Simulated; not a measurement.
**CH₆AlGaOSi: a spread of methods and bases**

How do the results and run time of CH₆AlGaOSi respond when the settings are drawn wide?

Program: an electronic-structure code, Gaussian basis. Level of theory: the settings change from run to run. These are calculated values, not measurements.

### Step 1. The molecule

The geometry comes from an earlier relaxation with PBE0-D4 in a triple-zeta def2 set; it is a stationary point, not always the lowest conformer.

11 atoms, charge 0, spin multiplicity 1.

Atoms are counted from 1 here; the program's logs count them from 0.

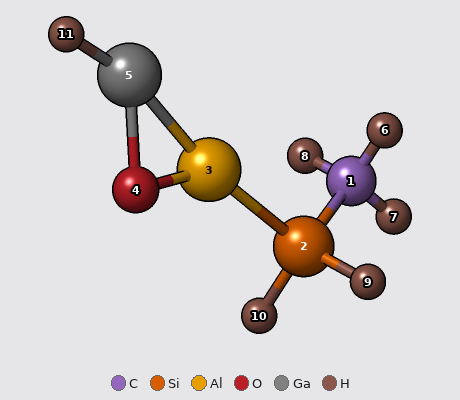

The geometry (carbon purple, silicon orange, aluminium amber, oxygen red, gallium grey, hydrogen brown); atoms are numbered from 1 in the order of the file.

### Step 2. PBE0/aug-pcseg-2

Options: charge +1, multiplicity 2, D4 dispersion, relativity set to scalar, the search for lower states set to light.

The input, in.yaml:

```yaml
crystal:
  periodic: [false, false, false]
  atoms:
    - {symbol: C, position_ang: [-0.596736, 1.185907, 1.803316]}
    - {symbol: Si, position_ang: [0.857620, 0.403056, 0.907185]}
    - {symbol: Al, position_ang: [0.170933, -0.737455, -1.161584]}
    - {symbol: O, position_ang: [0.910401, -1.398116, -2.548755]}
    - {symbol: Ga, position_ang: [-0.882422, -1.796015, -2.986143]}
    - {symbol: H, position_ang: [-1.344939, 0.434294, 2.063373]}
    - {symbol: H, position_ang: [-0.262538, 1.668041, 2.724609]}
    - {symbol: H, position_ang: [-1.079638, 1.941027, 1.179625]}
    - {symbol: H, position_ang: [1.520908, -0.602950, 1.787788]}
    - {symbol: H, position_ang: [1.878256, 1.438239, 0.572118]}
    - {symbol: H, position_ang: [-1.171837, -2.536039, -4.341542]}
basis:
  gaussian: {orbitals: aug-pcseg-2}
total_charge: 1
magnetization: {spin_polarized: true, initial_magnetization: 1}
hamiltonian: {xc: {name: PBE0}, dispersion: d4, pseudopotentials: {relativity: scalar}}
scf: {lower_state_search: light}
```

Run with:

```sh
$ dft run in.yaml --threads 4 --pin off --events-out ev --progress --plain --max-ram 10444MiB
```

Standard output:

```text
Functional definition: PBE0
  name "PBE0"
  cite "Adamo & Barone, J. Chem. Phys. 110, 6158 (1999) doi:10.1063/1.478522"
  cite "Perdew, Burke & Ernzerhof, Phys. Rev. Lett. 77, 3865 (1996) doi:10.1103/PhysRevLett.77.3865"
  parent pbe
  parameter a = 0.25
  parameter kappa = 0.804
  parameter beta = 0.06672455060314922
  exchange = (1 - a)*pbe_x(kappa = kappa, mu = beta*pi^2/3) + a*exact_x
  correlation = pbe_c(beta = beta)
1919 factors; their error is unknown
mean field evaluation 1: about -70427.5893 eV, gradient 8.0e1 eV
mean field evaluation 2: about -70241.2254 eV, gradient 1.5e2 eV
mean field evaluation 4: about -70451.5351 eV, gradient 1.8e1 eV
mean field evaluation 8: about -70453.4159 eV, gradient 5.2e-1 eV
mean field evaluation 16: about -70453.6673 eV, gradient 2.0e-3 eV
mean field -70453.66726071 eV, -2589.1245166200 hartree, gradient 7.6e-5 eV, S^2 0.757047; 0 other end points of the search recorded, 0 dependent functions left out
reference -70453.66731533 eV, -2589.1245186275 hartree; 39, 38 occupied and 350, 351 virtual orbitals, 1919 factors
Total energy: -70453.85411248 eV, -2589.1313832962 hartree
Relativity: scalar
```

Wall time 22 s (4 threads of Intel Xeon Platinum 8488C, shared host); peak memory 2.3 GiB.

⟨S²⟩ 0.757.

### Step 3. B97/6-31G

Set apart from the defaults: coordinates scaled by 1.12.

The input, in.yaml:

```yaml
crystal:
  periodic: [false, false, false]
  atoms:
    - {symbol: C, position_ang: [-0.668344, 1.328216, 2.019714]}
    - {symbol: Si, position_ang: [0.960535, 0.451423, 1.016047]}
    - {symbol: Al, position_ang: [0.191445, -0.825950, -1.300974]}
    - {symbol: O, position_ang: [1.019650, -1.565890, -2.854606]}
    - {symbol: Ga, position_ang: [-0.988313, -2.011536, -3.344480]}
    - {symbol: H, position_ang: [-1.506332, 0.486409, 2.310978]}
    - {symbol: H, position_ang: [-0.294042, 1.868206, 3.051562]}
    - {symbol: H, position_ang: [-1.209194, 2.173950, 1.321180]}
    - {symbol: H, position_ang: [1.703417, -0.675304, 2.002323]}
    - {symbol: H, position_ang: [2.103647, 1.610828, 0.640772]}
    - {symbol: H, position_ang: [-1.312457, -2.840364, -4.862527]}
basis:
  gaussian: {orbitals: 6-31G}
hamiltonian: {xc: {name: B97}}
output: {forces: true}
```

The command is unchanged.

Standard output (excerpt; [...] marks lines left out):

```text
Functional definition: B97
  name "B97"
  cite "Becke, J. Chem. Phys. 107, 8554 (1997) doi:10.1063/1.475007"
[...]
      + integral(e_c_pw_opposite_spin*poly(b97_u_opposite, cos0, cos1, cos2))
923 factors; integrals over basis functions are off by at most 3.1e-4 eV
[...]
mean field -70015.54748633 eV, -2573.0239118801 hartree, gradient 3.9e-5 eV, S^2 0.000000; 0 other end points of the search recorded, 0 dependent functions left out
[...]
reference -70015.54752379 eV, -2573.0239132565 hartree; 39, 39 occupied and 46, 46 virtual orbitals, 923 factors
Total energy: -70015.54752379 eV, -2573.0239132565 hartree
Atom 0 at    -0.668344     1.328216     2.019714 Å, force    -1.003379     0.547658     0.624696 eV/Å
Atom 1 at     0.960535     0.451423     1.016047 Å, force     0.146494     0.288131     0.600751 eV/Å
Atom 2 at     0.191445    -0.825950    -1.300974 Å, force     0.912188    -0.633848    -1.376410 eV/Å
Atom 3 at     1.019650    -1.565890    -2.854606 Å, force    -2.559753     0.456831     1.324564 eV/Å
Atom 4 at    -0.988313    -2.011536    -3.344480 Å, force     1.729948     0.093900    -0.128229 eV/Å
Atom 5 at    -1.506332     0.486409     2.310978 Å, force     2.126399     2.035444    -0.745877 eV/Å
Atom 6 at    -0.294042     1.868206     3.051562 Å, force    -0.866884    -1.353792    -2.564038 eV/Å
Atom 7 at    -1.209194     2.173950     1.321180 Å, force     1.396379    -2.106464     1.682042 eV/Å
Atom 8 at     1.703417    -0.675304     2.002323 Å, force    -0.855742     1.292421    -1.103045 eV/Å
Atom 9 at     2.103647     1.610828     0.640772 Å, force    -1.315491    -1.306363     0.432934 eV/Å
Atom 10 at    -1.312457    -2.840364    -4.862527 Å, force     0.289841     0.686083     1.252613 eV/Å
Dipole moment:    -0.531239     0.259279     0.505978 e Å
```

Wall time 3.4 s (4 threads of Intel Xeon Platinum 8488C, shared host); peak memory 0.27 GiB.

Largest force 3.037 eV/Å, dipole 3.74 D.

### Step 4. RPBE/aug-cc-pVTZ

The input, in.yaml:

```yaml
crystal:
  periodic: [false, false, false]
  atoms:
    - {symbol: C, position_ang: [-0.596736, 1.185907, 1.803316]}
    - {symbol: Si, position_ang: [0.857620, 0.403056, 0.907185]}
    - {symbol: Al, position_ang: [0.170933, -0.737455, -1.161584]}
    - {symbol: O, position_ang: [0.910401, -1.398116, -2.548755]}
    - {symbol: Ga, position_ang: [-0.882422, -1.796015, -2.986143]}
    - {symbol: H, position_ang: [-1.344939, 0.434294, 2.063373]}
    - {symbol: H, position_ang: [-0.262538, 1.668041, 2.724609]}
    - {symbol: H, position_ang: [-1.079638, 1.941027, 1.179625]}
    - {symbol: H, position_ang: [1.520908, -0.602950, 1.787788]}
    - {symbol: H, position_ang: [1.878256, 1.438239, 0.572118]}
    - {symbol: H, position_ang: [-1.171837, -2.536039, -4.341542]}
basis:
  gaussian: {orbitals: aug-cc-pVTZ}
hamiltonian: {xc: {name: RPBE}}
```

Launched as before.

Standard output:

```text
Functional definition: RPBE
  name "RPBE"
  cite "Hammer, Hansen & Nørskov, Phys. Rev. B 59, 7413 (1999) doi:10.1103/PhysRevB.59.7413"
  cite "Perdew, Burke & Ernzerhof, Phys. Rev. Lett. 77, 3865 (1996) doi:10.1103/PhysRevLett.77.3865"
  parameter kappa = 0.804
  parameter beta = 0.06672455060314922
  exchange = rpbe_x(kappa = kappa, mu = beta*pi^2/3)
  correlation = pbe_c(beta = beta)
1923 factors; their error is unknown
mean field evaluation 1: about -70012.7026 eV, gradient 1.0e2 eV
mean field evaluation 2: about -69780.3652 eV, gradient 2.1e2 eV
mean field evaluation 4: about -70028.4756 eV, gradient 4.9e1 eV
mean field evaluation 8: about -70034.6527 eV, gradient 8.7e-1 eV
mean field evaluation 16: about -70034.6187 eV, gradient 2.1e-3 eV
mean field -70034.61872328 eV, -2573.7247669111 hartree, gradient 4.6e-5 eV, S^2 0.000000; 0 other end points of the search recorded, 0 dependent functions left out
reference -70034.61881225 eV, -2573.7247701806 hartree; 39, 39 occupied and 350, 350 virtual orbitals, 1923 factors
Total energy: -70034.61881225 eV, -2573.7247701806 hartree
```

Wall time 6 s (4 threads of Intel Xeon Platinum 8488C, shared host); peak memory 0.84 GiB.

### Step 5. revPBE/cc-pVTZ-DK

Set apart from the defaults: unrestricted orbitals, atoms shaken by 0.15 Å, high accuracy, the search for lower states set to full.

The input, in.yaml:

```yaml
crystal:
  periodic: [false, false, false]
  atoms:
    - {symbol: C, position_ang: [-0.615297, 1.450315, 1.839387]}
    - {symbol: Si, position_ang: [0.745550, 0.569634, 0.715083]}
    - {symbol: Al, position_ang: [0.096327, -0.803083, -1.197301]}
    - {symbol: O, position_ang: [0.913826, -1.459791, -2.472440]}
    - {symbol: Ga, position_ang: [-1.201211, -1.963061, -3.040325]}
    - {symbol: H, position_ang: [-1.473205, 0.562117, 2.151028]}
    - {symbol: H, position_ang: [-0.399579, 1.473302, 2.688689]}
    - {symbol: H, position_ang: [-0.937890, 1.921957, 1.175178]}
    - {symbol: H, position_ang: [1.664057, -0.585671, 2.002093]}
    - {symbol: H, position_ang: [1.927691, 1.355396, 0.722291]}
    - {symbol: H, position_ang: [-1.386092, -2.669653, -4.349370]}
basis:
  gaussian: {orbitals: cc-pVTZ-DK}
magnetization: {spin_polarized: true, initial_magnetization: 0}
hamiltonian: {xc: {name: revPBE}}
accuracy: high
scf: {lower_state_search: full}
output: {forces: true}
```

Same command.

Standard output (excerpt; [...] marks lines left out):

```text
Functional definition: revPBE
  name "revPBE"
  cite "Zhang & Yang, Phys. Rev. Lett. 80, 890 (1998) doi:10.1103/PhysRevLett.80.890"
  cite "Perdew, Burke & Ernzerhof, Phys. Rev. Lett. 77, 3865 (1996) doi:10.1103/PhysRevLett.77.3865"
[...]
4403 factors; integrals over basis functions are off by at most 2.5e-8 eV
[...]
mean field -70573.19343474 eV, -2593.5170224982 hartree, gradient 6.1e-8 eV, S^2 0.000000; 0 other end points of the search recorded, 0 dependent functions left out
[...]
reference -70573.19344087 eV, -2593.5170227232 hartree; 39, 39 occupied and 216, 216 virtual orbitals, 4403 factors
Total energy: -70573.19344087 eV, -2593.5170227232 hartree
Relativity: scalar
Atom 0 at    -0.615297     1.450315     1.839387 Å, force    -0.117286   -12.984007    -3.321059 eV/Å
Atom 1 at     0.745550     0.569634     0.715083 Å, force     0.055750    -2.555038     3.623017 eV/Å
Atom 2 at     0.096327    -0.803083    -1.197301 Å, force    -0.896994     0.334161     0.515527 eV/Å
Atom 3 at     0.913826    -1.459791    -2.472440 Å, force    -0.155305    -1.012500    -1.718236 eV/Å
Atom 4 at    -1.201211    -1.963061    -3.040325 Å, force     1.254027     1.277958     2.133154 eV/Å
Atom 5 at    -1.473205     0.562117     2.151028 Å, force     1.627055     1.717343    -1.670465 eV/Å
Atom 6 at    -0.399579     1.473302     2.688689 Å, force     4.186062     2.600447    12.931324 eV/Å
Atom 7 at    -0.937890     1.921957     1.175178 Å, force    -5.740719     8.914496    -8.839941 eV/Å
Atom 8 at     1.664057    -0.585671     2.002093 Å, force    -1.408540     1.121467    -1.859415 eV/Å
Atom 9 at     1.927691     1.355396     0.722291 Å, force     1.198348     1.228399    -0.635196 eV/Å
Atom 10 at    -1.386092    -2.669653    -4.349370 Å, force    -0.002398    -0.642727    -1.158709 eV/Å
Dipole moment:    -0.662911     0.218131     0.078860 e Å
```

It took 24 s on 4 threads of Intel Xeon Platinum 8488C, shared host; peak memory 1.8 GiB.

Largest force 13.839 eV/Å, dipole 3.37 D, ⟨S²⟩ 0.000.

[end of part 1 of 2]
